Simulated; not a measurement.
Run report: Ti$_{3}$SiN$_{4}$, geometry relaxation (part 1 of 2)

- system: Ti$_{3}$SiN$_{4}$ (slab, 8 atoms in the cell)
- method: DFT PBE, scalar-relativistic, plane waves, PAW, PAW set soft_1, no spin polarisation

The structure derives from an entry of the Crystallography Open Database. The input holds or restrains some coordinates. Forces given for the steps count only the free coordinates.

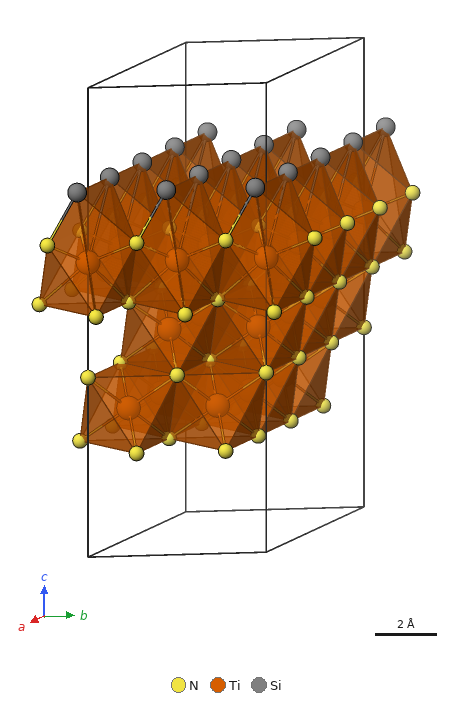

*The starting structure (polyhedral view of the 3 × 2 repeat of the cell, with the vacuum cut short, seen slightly off an axis; polyhedra are completed across the faces of the cell). An atom can appear more than once, as a periodic image.*

Input:
```yaml
crystal:
  lattice:
    - [3.0028555065, 0.0, 0.0]
    - [-1.5014277533, 2.6005491526, 0.0]
    - [0.0, 0.0, 22.623384696]
  atoms:
    - { symbol: "N", position: [0.3333333333, 0.6666666667, 0.1768082033] }
    - { symbol: Ti, position: [0.6666666667, 0.3333333333, 0.2309959671] }
    - { symbol: "N", position: [0.0, 0.0, 0.2851837309] }
    - { symbol: Ti, position: [0.3333333333, 0.6666666667, 0.3401655979] }
    - { symbol: "N", position: [0.6666666667, 0.3333333333, 0.3897111675] }
    - { symbol: Ti, position: [0.0, 0.0, 0.4575116027] }
    - { symbol: "N", position: [0.3333333333, 0.6666666667, 0.4916764156] }
    - { symbol: Si, position: [0.3333333333, 1.0, 0.569690945] }
basis:
  ecutwfc: 420
kpoints:
  mp_grid: { grid: [9, 9, 1] }
hamiltonian:
  xc: pbe
  pseudopotentials: { kind: paw, paw: { folder: soft_1 } }
scf:
  occupations: { method: gaussian, width: 0.1 }
output:
  forces: true
  eigenvalues: true
  write_density: true
  write_potential: true
  elf: true
  volumetric_format: npy
relax:
  adjacent_minimum: "off"
  f_tol: 0.025
  max_steps: 16
  constraints: [{ sites: [0, 1, 2, 3, 4, 5, 6] }, { sites: [7], fix: xy }]
efield:
  axis: 3
  dipole_correction: true
  ramp_width: 0.04
```

Launch command:
```bash
dft run input.yaml --threads 2 --pin off --max-ram 6144MiB --backend cpu --events-out ev --progress --plain --runs-dir out
```

The program's output:
```
Engine: dft, aarch64-unknown-linux-gnu
Pseudopotentials: kind: paw
Pseudopotential: N, paw, valence charge 5, recommended cutoff 420 eV (normal), [file]
Pseudopotential: Ti, paw, valence charge 12, recommended cutoff 420 eV (normal), [file]
Pseudopotential: Si, paw, valence charge 4, recommended cutoff 420 eV (normal), [file]
Functional definition: PBE
  parameter kappa = 0.804
  parameter beta = 0.06672455060314922
  exchange = pbe_x(kappa = kappa, mu = beta*pi^2/3)
  correlation = pbe_c(beta = beta)
Crystal: 8 atoms, lattice volume = 176.668 Å³
Basis set: ecut = 420 eV, 3327 PW (Γ), exchange–correlation on 48×48×320 points (8 copies of the dense FFT grid, shifted against one another)
Bands: 38, of which v1, the nominal top of the filled ones, is band 30 counted from 1 (29 counted from 0)
Symmetry: 1 space group operations
Space group: P1 (ITA 1), of the structure as read, at distance tolerance 5.6e-5 Å
k-points: 41 of 81 (time reversal used)
Non-local potential: N, projectors of the file, l = 0: 2, l = 1: 2, l = 2: 1
Non-local potential: Ti, projectors of the file, l = 0: 3, l = 1: 2, l = 2: 3, l = 3: 1
Non-local potential: Si, projectors of the file, l = 0: 2, l = 1: 2, l = 2: 1
PAW form: soft (Blöchl's): semilocal exchange-correlation on the pseudo side does not see the compensation charge
PAW one-centre angular grid: N, 110 points (default); XC on 64 Gauss nodes
PAW one-centre angular grid: Ti, 590 points (default); XC on 64 Gauss nodes
PAW one-centre angular grid: Si, 110 points (default); XC on 64 Gauss nodes
Initial density: superposition of atomic densities (neutral atoms: chi_scale 0, normalization atom)
Initial wavefunctions: pseudopotential atomic-orbital guess
Functional: x = pbe(κ = 0.804, μ = 0.2195149727645171), c = pbe(β = 0.06672455060314922)
SCF iter   1: F=—  HF=-9688.414865 eV  |F-HF|=—  |Δ(HF+E_count)|=         —  Δρ=1.41e-1  dr2=9.22e1  ethr=3.10e-3  p=-0.000 e·Å  D=-2.50e-6 V/Å  ΔV_dip=0.00 eV  dr2_dipole=4.17e1  V_vac-E_F(+/−)=7.98/7.98 eV  ⟨swp⟩=7.8  Hψ=8077  notcnv=0
efield: sawtooth ramp at fractional position 0.8532 (placed from the atoms, in the widest stretch of the axis that holds none; the zero of the levels goes with the place), width 0.0400; the density the first Hamiltonian is built on has a dipole p = -0.000 e·Å; the dipole correction subtracts the counter field D = -2.50e-6 V/Å, which shifts the + side's vacuum level by +0.00 eV against the − side's; the planar-averaged density in the ramp window peaks in size at 3.4e-6 e/Å³
preconditioner: auto → LDOS  [metal: Δε(μ)=0.062 eV  Ē_g=9.963 eV  σ=0.100 eV  W_gap=0.34  n_scr=16 (ndim 8)  ℏωp=16.8 eV  f_vac=0.464  D(μ)=3.44/eV (n_scr^D=12)  β→1.0]
SCF iter   2: F=—  HF=-9696.956793 eV  |F-HF|=—  |Δ(HF+E_count)|=    8.54e0  Δρ=2.39e-1  dr2=2.42e2  ethr=3.10e-3  p=0.345 e·Å  D=3.53e-1 V/Å  ΔV_dip=-7.99 eV  dr2_dipole=5.39e1  V_vac-E_F(+/−)=3.34/11.33 eV  ⟨swp⟩=6.7  Hψ=5144  notcnv=0  defer=81
SCF iter   3: F=—  HF=-9678.132923 eV  |F-HF|=—  |Δ(HF+E_count)|=    1.88e1  Δρ=6.60e-2  dr2=1.51e1  ethr=3.10e-3  p=0.163 e·Å  D=1.67e-1 V/Å  ΔV_dip=-3.79 eV  dr2_dipole=6.81e-1  V_vac-E_F(+/−)=4.43/8.22 eV  ⟨swp⟩=4.3  Hψ=4352  notcnv=0  defer=61
SCF iter   4: F=—  HF=-9677.362134 eV  |F-HF|=—  |Δ(HF+E_count)|=   7.71e-1  Δρ=2.62e-2  dr2=4.04e0  ethr=3.10e-3  p=0.148 e·Å  D=1.52e-1 V/Å  ΔV_dip=-3.44 eV  dr2_dipole=1.60e0  V_vac-E_F(+/−)=4.13/7.57 eV  ⟨swp⟩=2.8  Hψ=2878  notcnv=0  defer=81
SCF iter   5: F=—  HF=-9677.304186 eV  |F-HF|=—  |Δ(HF+E_count)|=   5.79e-2  Δρ=2.43e-2  dr2=2.11e0  ethr=3.10e-3  p=0.163 e·Å  D=1.67e-1 V/Å  ΔV_dip=-3.78 eV  dr2_dipole=2.59e-1  V_vac-E_F(+/−)=4.03/7.81 eV  ⟨swp⟩=4.1  Hψ=2667  notcnv=0  defer=66
SCF iter   6: F=—  HF=-9677.123409 eV  |F-HF|=—  |Δ(HF+E_count)|=   1.81e-1  Δρ=3.87e-3  dr2=6.04e-2  ethr=3.10e-3  p=0.173 e·Å  D=1.77e-1 V/Å  ΔV_dip=-4.01 eV  dr2_dipole=3.22e-3  V_vac-E_F(+/−)=3.98/7.99 eV  ⟨swp⟩=2.8  Hψ=2158  notcnv=0  defer=60
SCF iter   7: F=—  HF=-9677.112353 eV  |F-HF|=—  |Δ(HF+E_count)|=   1.11e-2  Δρ=2.26e-3  dr2=4.88e-2  ethr=1.01e-4  p=0.176 e·Å  D=1.80e-1 V/Å  ΔV_dip=-4.07 eV  dr2_dipole=2.16e-2  V_vac-E_F(+/−)=3.96/8.04 eV  ⟨swp⟩=3.2  Hψ=3020  notcnv=0  defer=63
SCF iter   8: F=—  HF=-9677.110685 eV  |F-HF|=—  |Δ(HF+E_count)|=   1.67e-3  Δρ=5.40e-4  dr2=1.73e-3  ethr=8.14e-5  p=0.179 e·Å  D=1.83e-1 V/Å  ΔV_dip=-4.14 eV  dr2_dipole=9.07e-4  V_vac-E_F(+/−)=3.93/8.06 eV  ⟨swp⟩=1.7  Hψ=1693  notcnv=0  defer=61
SCF iter   9: F=—  HF=-9677.110946 eV  |F-HF|=—  |Δ(HF+E_count)|=   2.61e-4  Δρ=3.82e-4  dr2=4.96e-4  ethr=2.88e-6  p=0.177 e·Å  D=1.82e-1 V/Å  ΔV_dip=-4.11 eV  dr2_dipole=8.89e-5  V_vac-E_F(+/−)=3.93/8.04 eV  ⟨swp⟩=2.3  Hψ=2408  notcnv=0  defer=61
SCF iter  10: F=—  HF=-9677.110918 eV  |F-HF|=—  |Δ(HF+E_count)|=   2.73e-5  Δρ=1.74e-4  dr2=1.36e-4  ethr=8.27e-7  p=0.178 e·Å  D=1.82e-1 V/Å  ΔV_dip=-4.11 eV  dr2_dipole=4.39e-5  V_vac-E_F(+/−)=3.93/8.04 eV  ⟨swp⟩=2.0  Hψ=1665  notcnv=0  defer=61
SCF iter  11: F=-9677.110902 eV  HF=-9677.110913 eV  |F-HF|=1.14e-5  |Δ(HF+E_count)|=   5.29e-6  Δρ=6.21e-5  dr2=1.18e-5  ethr=2.60e-8  p=0.178 e·Å  D=1.82e-1 V/Å  ΔV_dip=-4.12 eV  dr2_dipole=5.61e-7  V_vac-E_F(+/−)=3.93/8.05 eV  ⟨swp⟩=28.5  Hψ=19078  notcnv=0
SCF 1 converged in 11 iterations: F = -9677.110902 eV  dr2 = 1.18e-5
  Residual-converged pass: ⟨swp⟩=1.0  Hψ=1724  notcnv=0  max |occ|·‖R‖ = 7.1e-9 eV (tolerance 1.0e-8 eV)  dr2=1.18e-5  dr2_onsite=8.25e-7  max |Δocc| = 2.7e-10
  greatest PAW one-centre occupation: 0.999 electrons in one spin orbital (limit 2), on the Ti atom at site 1 (counted from 0), in its partial waves of l = 0
relax step   1: F+E_penalty+E_count = -9677.11090179 eV  Δ(F+E_penalty+E_count) = +0.000e0 eV  max|allowed force component| = 1.351e-1 eV/Å  Δτ_max = 0.0000 Å  (11 SCF iters, dr2 threshold 1.56e-5 eV, accepted)
Initial density: handed on by an earlier stage of this run
Initial wavefunctions: those handed on with the density
iter 1 solved again at ethr=4.92e-7 eV; its pass at ethr=3.10e-3 eV (dr2=2.95e-4 eV) is discarded
SCF iter   1: F=—  HF=-9677.111881 eV  |F-HF|=—  |Δ(HF+E_count)|=         —  Δρ=2.49e-4  dr2=2.94e-4  ethr=4.92e-7  p=0.178 e·Å  D=1.82e-1 V/Å  ΔV_dip=-4.12 eV  dr2_dipole=1.30e-4  V_vac-E_F(+/−)=3.93/8.05 eV  ⟨swp⟩=2.2  Hψ=4655  notcnv=0  defer=4
efield: sawtooth ramp at fractional position 0.8532 (handed on by an earlier solve), width 0.0400; the density the first Hamiltonian is built on has a dipole p = 0.178 e·Å; the dipole correction subtracts the counter field D = 1.82e-1 V/Å, which shifts the + side's vacuum level by -4.12 eV against the − side's; the planar-averaged density in the ramp window peaks in size at 4.1e-6 e/Å³
preconditioner: auto → LDOS  [metal: Δε(μ)=0.063 eV  Ē_g=7.856 eV  σ=0.100 eV  W_gap=0.35  n_scr=16 (ndim 8)  ℏωp=16.8 eV  f_vac=0.477  D(μ)=3.49/eV (n_scr^D=12)  β→1.0]
SCF iter   2: F=—  HF=-9677.111843 eV  |F-HF|=—  |Δ(HF+E_count)|=   3.86e-5  Δρ=1.37e-4  dr2=4.83e-5  ethr=4.91e-7  p=0.178 e·Å  D=1.83e-1 V/Å  ΔV_dip=-4.13 eV  dr2_dipole=1.30e-6  V_vac-E_F(+/−)=3.92/8.05 eV  ⟨swp⟩=2.1  Hψ=2098  notcnv=0  defer=4
SCF iter   3: F=—  HF=-9677.111845 eV  |F-HF|=—  |Δ(HF+E_count)|=   1.92e-6  Δρ=1.32e-4  dr2=5.38e-5  ethr=8.04e-8  p=0.178 e·Å  D=1.83e-1 V/Å  ΔV_dip=-4.13 eV  dr2_dipole=1.60e-6  V_vac-E_F(+/−)=3.92/8.05 eV  ⟨swp⟩=3.0  Hψ=2724  notcnv=0  defer=4
SCF iter   4: F=—  HF=-9677.111840 eV  |F-HF|=—  |Δ(HF+E_count)|=   4.38e-6  Δρ=4.58e-5  dr2=6.31e-6  ethr=8.04e-8  p=0.178 e·Å  D=1.83e-1 V/Å  ΔV_dip=-4.13 eV  dr2_dipole=2.94e-7  V_vac-E_F(+/−)=3.92/8.05 eV  ⟨swp⟩=2.2  Hψ=1779  notcnv=0  defer=4
SCF iter   5: F=-9677.111839 eV  HF=-9677.111840 eV  |F-HF|=3.46e-7  |Δ(HF+E_count)|=   5.86e-7  Δρ=1.13e-5  dr2=4.32e-7  ethr=1.90e-9  p=0.178 e·Å  D=1.83e-1 V/Å  ΔV_dip=-4.13 eV  dr2_dipole=2.18e-8  V_vac-E_F(+/−)=3.92/8.05 eV  ⟨swp⟩=18.8  Hψ=15558  notcnv=0
SCF 2 converged in 5 iterations: F = -9677.111839 eV  dr2 = 4.32e-7
relax step   2: F+E_penalty+E_count = -9677.11183940 eV  Δ(F+E_penalty+E_count) = -9.376e-4 eV  max|allowed force component| = 9.005e-2 eV/Å  Δτ_max = 0.0083 Å  (5 SCF iters, dr2 threshold 1.14e-6 eV, accepted)
SCF iter   1: F=—  HF=-9677.112673 eV  |F-HF|=—  |Δ(HF+E_count)|=         —  Δρ=4.70e-4  dr2=1.05e-3  ethr=2.03e-5  p=0.178 e·Å  D=1.83e-1 V/Å  ΔV_dip=-4.13 eV  dr2_dipole=4.31e-4  V_vac-E_F(+/−)=3.91/8.05 eV  ⟨swp⟩=2.0  Hψ=3104  notcnv=0  defer=26
efield: sawtooth ramp at fractional position 0.8532 (handed on by an earlier solve), width 0.0400; the density the first Hamiltonian is built on has a dipole p = 0.178 e·Å; the dipole correction subtracts the counter field D = 1.83e-1 V/Å, which shifts the + side's vacuum level by -4.13 eV against the − side's; the planar-averaged density in the ramp window peaks in size at 4.1e-6 e/Å³
preconditioner: auto → LDOS  [metal: Δε(μ)=0.063 eV  Ē_g=7.847 eV  σ=0.100 eV  W_gap=0.34  n_scr=16 (ndim 8)  ℏωp=16.8 eV  f_vac=0.476  D(μ)=3.55/eV (n_scr^D=12)  β→1.0]
SCF iter   2: F=—  HF=-9677.112586 eV  |F-HF|=—  |Δ(HF+E_count)|=   8.66e-5  Δρ=1.56e-4  dr2=6.06e-5  ethr=1.75e-6  p=0.179 e·Å  D=1.84e-1 V/Å  ΔV_dip=-4.15 eV  dr2_dipole=4.70e-6  V_vac-E_F(+/−)=3.90/8.05 eV  ⟨swp⟩=2.0  Hψ=2438  notcnv=0  defer=26
SCF iter   3: F=—  HF=-9677.112609 eV  |F-HF|=—  |Δ(HF+E_count)|=   2.27e-5  Δρ=6.56e-5  dr2=1.65e-5  ethr=1.01e-7  p=0.179 e·Å  D=1.84e-1 V/Å  ΔV_dip=-4.16 eV  dr2_dipole=6.26e-7  V_vac-E_F(+/−)=3.89/8.05 eV  ⟨swp⟩=2.9  Hψ=3059  notcnv=0  defer=26
SCF iter   4: F=—  HF=-9677.112607 eV  |F-HF|=—  |Δ(HF+E_count)|=   1.69e-6  Δρ=1.52e-5  dr2=6.17e-7  ethr=2.75e-8  p=0.179 e·Å  D=1.84e-1 V/Å  ΔV_dip=-4.16 eV  dr2_dipole=4.27e-8  V_vac-E_F(+/−)=3.89/8.05 eV  ⟨swp⟩=2.1  Hψ=2047  notcnv=0  defer=26
SCF iter   5: F=-9677.112607 eV  HF=-9677.112607 eV  |F-HF|=2.00e-8  |Δ(HF+E_count)|=   2.45e-7  Δρ=5.03e-6  dr2=7.90e-8  ethr=1.67e-10  p=0.179 e·Å  D=1.84e-1 V/Å  ΔV_dip=-4.16 eV  dr2_dipole=1.30e-9  V_vac-E_F(+/−)=3.89/8.05 eV  ⟨swp⟩=21.5  Hψ=15188  notcnv=0
SCF 3 converged in 5 iterations: F = -9677.112607 eV  dr2 = 7.90e-8
relax step   3: F+E_penalty+E_count = -9677.11260732 eV  Δ(F+E_penalty+E_count) = -7.679e-4 eV  max|allowed force component| = 2.429e-3 eV/Å  Δτ_max = 0.0168 Å  (5 SCF iters, accepted)
```

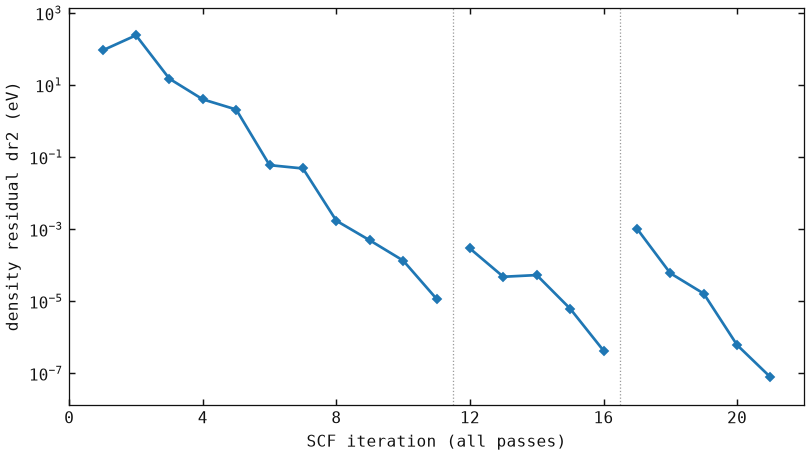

*Convergence of the self-consistent field: density residual dr2 against the SCF iteration. The dotted lines part the SCF passes of the relaxation: geometry steps, rejected trials and re-solves on a re-selected basis.*

The passes take 11, 5 and 5 iterations.

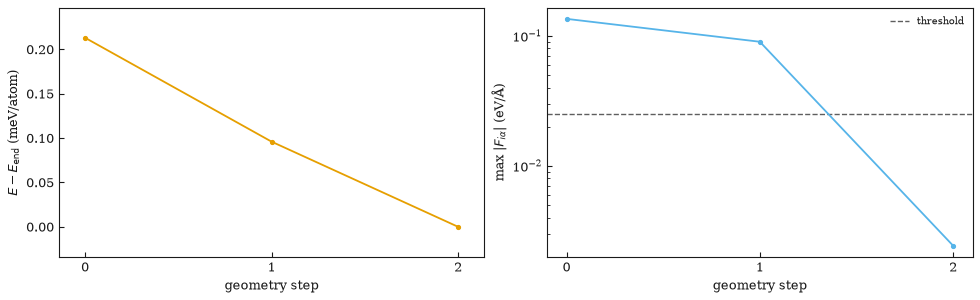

*Progress of the restrained relaxation, step by step (the first geometry is step 0 here and step 1 in the log).*

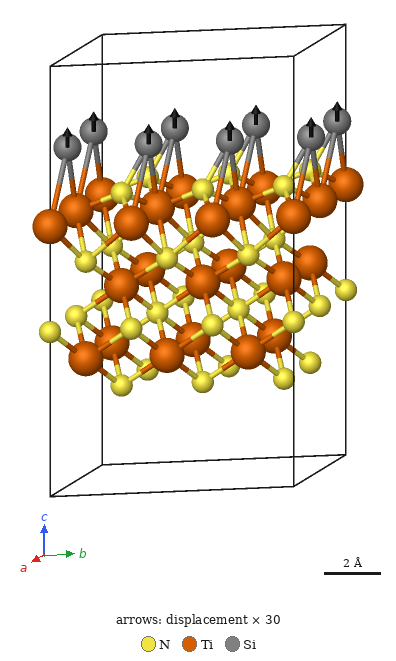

*The starting structure with the displacements as black arrows, magnified 30 times (ball-and-stick view of the 2 × 3 repeat of the cell, with the vacuum cut short, seen slightly off an axis).*

After 2 geometry steps the energy has fallen by 0.2 meV per atom. The largest force component goes from 0.14 to 0.0024 eV/Å. The largest move is that of Si8, 0.025 Å. N and Ti stay in place. The cell stays as it was. Among the contacts that change: Ti6–Si8 2.728 → 2.751 Å, N7–Si8 2.029 → 2.051 Å. (Atoms are counted from 1 in the order of the input.)

Cost: the PBE relaxation behind this (8 atoms in its input) took 1.7 min of wall time on 2 threads of Arm Neoverse N1, with a peak memory of 0.55 GiB. The host was shared, so the time is rough. The program was a development build.
